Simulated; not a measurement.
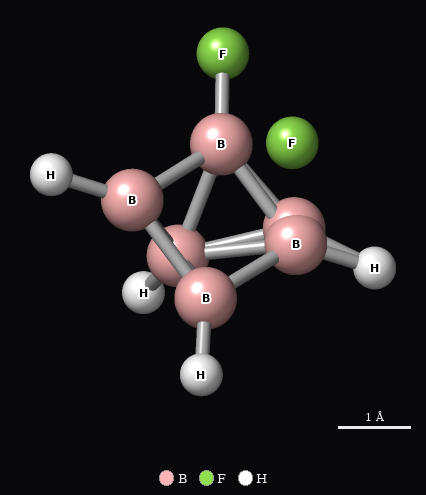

The structure as given in the input (ball-and-stick view, seen at a tilt).

Single-point calculation of B₆H₄F₂ (charge −2)

System: B₆H₄F₂, charge −2.
Method: RKS r2SCAN50/def2-TZVPD.

Some settings of this run were made unusual or wrong on purpose. The geometry comes from this level: PBE-D4/def2-SVPD.

Input file:
```yaml
crystal:
  periodic: [false, false, false]
  atoms:
    - {symbol: B, position_ang: [-1.143038, 0.487430, 0.434748]}
    - {symbol: B, position_ang: [-1.193038, 0.437430, 0.134748]}
    - {symbol: B, position_ang: [0.298988, 0.564713, 1.020784]}
    - {symbol: B, position_ang: [-0.341423, -0.995565, 0.642995]}
    - {symbol: B, position_ang: [-0.336229, -0.609430, -1.013203]}
    - {symbol: B, position_ang: [1.121612, -0.493679, -0.112950]}
    - {symbol: F, position_ang: [0.711036, 2.153208, -1.413116]}
    - {symbol: H, position_ang: [-2.315559, 0.874409, 0.189753]}
    - {symbol: F, position_ang: [0.737694, 1.171311, 2.244555]}
    - {symbol: H, position_ang: [-0.701162, -1.986683, 1.291739]}
    - {symbol: H, position_ang: [-0.664875, -1.141758, -2.070790]}
    - {symbol: H, position_ang: [2.299462, -0.920863, -0.210231]}
basis:
  gaussian: {orbitals: def2-TZVPD}
total_charge: -2
hamiltonian: {xc: {name: r2SCAN50}}
```

Machine: 4 threads of Intel Xeon @ 2.70GHz, 180 GiB of memory available, shared host.

Launched with:
```bash
dft run in.yaml --threads 4 --pin off --events-out ev --progress --plain --max-ram 4787MiB
```

What the program printed:
```
Functional definition: r2SCAN50
  name "r2SCAN50"
  cite "Bursch, Neugebauer, Ehlert & Grimme, J. Chem. Phys. 156, 134105 (2022) doi:10.1063/5.0086040"
  cite "Furness, Kaplan, Ning, Perdew & Sun, J. Phys. Chem. Lett. 11, 8208 (2020) doi:10.1021/acs.jpclett.0c02405"
  cite "Furness, Kaplan, Ning, Perdew & Sun, J. Phys. Chem. Lett. 11, 9248 (2020) doi:10.1021/acs.jpclett.0c03077"
  parent r2scan
  parameter a = 0.5
  parameter k0 = 0.174
  parameter k1 = 0.065
  parameter a1 = 4.9479
  exchange = (1 - a)*r2scan_x(k0 = k0, k1 = k1, a1 = a1) + a*exact_x
  correlation = r2scan_c
1877 factors; their error is unknown
mean field evaluation 1: about -9206.6545 eV, gradient 1.1e2 eV
mean field evaluation 2: about -9145.3670 eV, gradient 1.8e2 eV
mean field evaluation 4: about -9236.5508 eV, gradient 1.7e1 eV
mean field evaluation 8: about -9237.4009 eV, gradient 7.3e-1 eV
mean field evaluation 16: about -9237.4971 eV, gradient 1.7e-2 eV
a density is far from that of the atoms, so the factors are made again for it
2427 factors; integrals over basis functions are off by at most 6.8e-4 eV
mean field -9237.49744770 eV, -339.4717698024 hartree, gradient 6.2e-5 eV, S^2 0.000000; 0 other end points of the search recorded, 1 dependent functions left out
reference -9237.49746234 eV, -339.4717703404 hartree; 27, 27 occupied and 310, 310 virtual orbitals, 2427 factors
Total energy: -9237.49746234 eV, -339.4717703404 hartree
```

Outcome:

```tsv
quantity	value
outcome	converged
total energy	−9237.4975 eV
SCF solution under orbital rotations	stable
wall time	35 s (CPU time 2.1 min)
peak memory	1.5 GiB
```

Diagnosis:

The input was spoiled on purpose: two atoms are placed far too close. The program still converged, but the numbers can't be taken as results for the intended system. A multiply charged ion in the gas phase: its levels are not those in solution or in a crystal.
